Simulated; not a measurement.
# Infrared spectrum of CdF₂ from first principles

CdF₂ (space group Fm3̄m, No. 225), a = 5.481 Å. The modes were computed with PBE by linear response (a plane-wave cutoff of 420 eV and 8 × 8 × 8 k-points), at the computed lattice constants. Each line is drawn with a width of 8 cm⁻¹, chosen for the plot; the lines are those of transverse modes, and the longitudinal ones of polar modes lie higher.

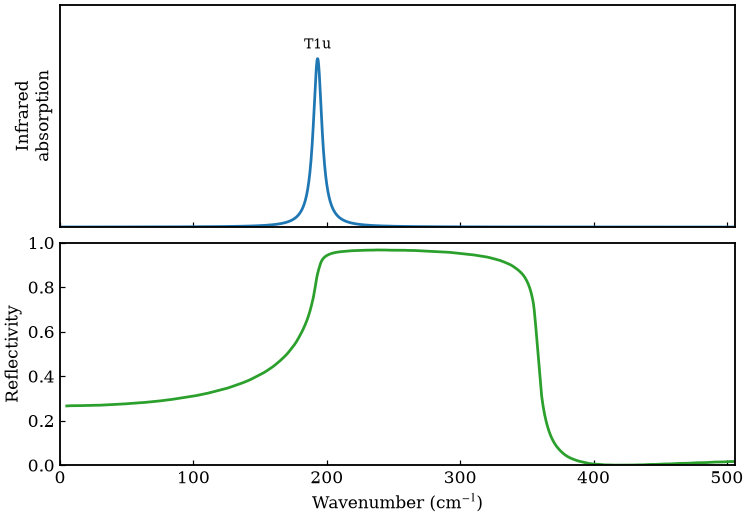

Of the 9 modes at the zone centre three are acoustic. The other 6 lie at two frequencies. Only the T1u mode at 193.1 cm⁻¹ shows in the infrared spectrum. The vibrations raise the dielectric constant from 2.86 (electrons alone) to 9.81. By the Lyddane–Sachs–Teller relation the longitudinal partner of the single infrared mode then lies at 358 cm⁻¹. More than 80 % of the light is reflected from about 190 to 350 cm⁻¹: the reststrahlen band. The reflectivity treats each mode as an oscillator whose damping is assumed to be 2 % of its frequency.

| frequency (cm⁻¹) | modes | symmetry | infrared (strongest = 100) |
| --- | --- | --- | --- |
| 193.1 | 3 | T1u | 100 |
| 285.0 | 3 | T2g | 0 |

Measured cost: 9.5 s on 4 threads of Arm Neoverse V2, shared host (DFPT phonons, PBE, CdF2, 3 atoms, k-mesh 8×8×8, cutoff 420 eV).
